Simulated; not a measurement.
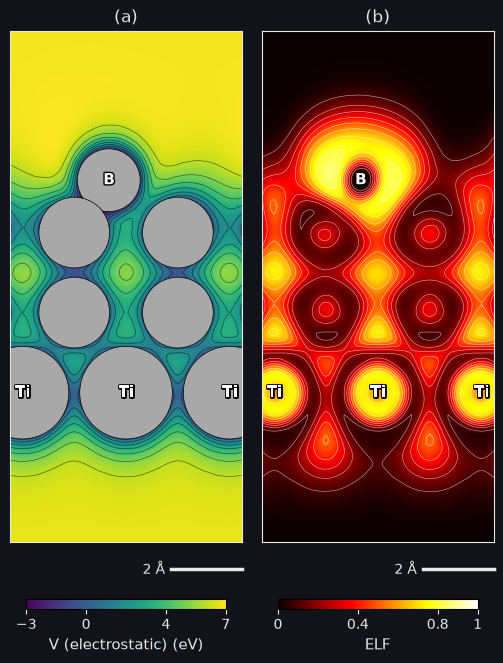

Ti12B (slab). (a) electrostatic potential (local pseudopotential plus Hartree) felt by an electron; (b) ELF on the (010) plane of the calculation cell, a cut from vacuum to vacuum. Grey discs cover the atomic cores in the potential map.

A point of a scan over the structure, not its minimum; not relaxed (largest force 1.8 eV/Å); computed without spin polarisation; PAW files of the earlier set (soft_1).

Level of theory: DFT PBE, scalar-relativistic, plane waves, PAW.

The calculation's input:

```
crystal:
  lattice:
    - [5.8150893888, 0.0, 0.0]
    - [-2.9075446944, 5.036015136, 0.0]
    - [0.0, 0.0, 19.9935258287]
  atoms:
    - { symbol: Ti, position: [0.3333333333, 0.1666666667, 0.2000647627] }
    - { symbol: Ti, position: [0.3333333333, 0.6666666667, 0.2000647627] }
    - { symbol: Ti, position: [0.8333333333, 0.1666666667, 0.2000647627] }
    - { symbol: Ti, position: [0.8333333333, 0.6666666667, 0.2000647627] }
    - { symbol: Ti, position: [0.1666666667, 0.3333333333, 0.3124429309] }
    - { symbol: Ti, position: [0.1666666667, 0.8333333333, 0.3124429309] }
    - { symbol: Ti, position: [0.6666666667, 0.3333333333, 0.3124429309] }
    - { symbol: Ti, position: [0.6666666667, 0.8333333333, 0.3124429309] }
    - { symbol: Ti, position: [0.0, 0.0, 0.4248138073] }
    - { symbol: Ti, position: [0.0, 0.5, 0.4248138073] }
    - { symbol: Ti, position: [0.5, 0.0, 0.4248138073] }
    - { symbol: Ti, position: [0.5, 0.5, 0.4248138073] }
    - { symbol: B, position: [0.25, 0.1666666667, 0.5038393886] }
basis:
  ecutwfc: 420
kpoints:
  mp_grid: { grid: [6, 6, 1] }
hamiltonian:
  xc: pbe
  pseudopotentials: { kind: paw, paw: { folder: soft_1 } }
scf:
  occupations: { method: gaussian, width: 0.1 }
output:
  forces: true
  eigenvalues: true
  write_density: true
  write_potential: true
  elf: true
  volumetric_format: npy
relax:
  adjacent_minimum: "off"
  f_tol: 0.025
  max_steps: 16
  constraints:
    - { sites: [0, 1, 2, 3, 4, 5, 6, 7, 8, 9, 10, 11] }
    - { sites: [12], fix: xy }
efield:
  axis: 3
  dipole_correction: true
  ramp_width: 0.04
```

Launched as:

```sh
dft run input.yaml --threads 2 --pin off --max-ram 6144MiB --backend cpu --events-out ev --progress --plain --runs-dir out
```

The fields are those of the run's last geometry, not of the input's.

**What do the fields say about this system?**

The section cuts through Ti and B sites. Atoms just off the plane (Ti, 0.8 Å away) can leave unmarked features too. Ti–Ti (2.91 Å): the ELF is about 0.25 at the midpoint (no shared electron pair shows on this line). The features right at Ti lie inside the PAW spheres, where the map follows smoothed inner orbitals and isn't to be read closely. Outside the cores the potential energy rises away from the atoms and is highest in the vacuum; its zero is arbitrary.

Cost: the PBE relaxation behind this (13 atoms in its input) took 3.2 min on 2 threads of AMD EPYC 7R43 (Zen 3), with a peak memory of 1.5 GiB. The host was shared with other jobs. The program was a development build.
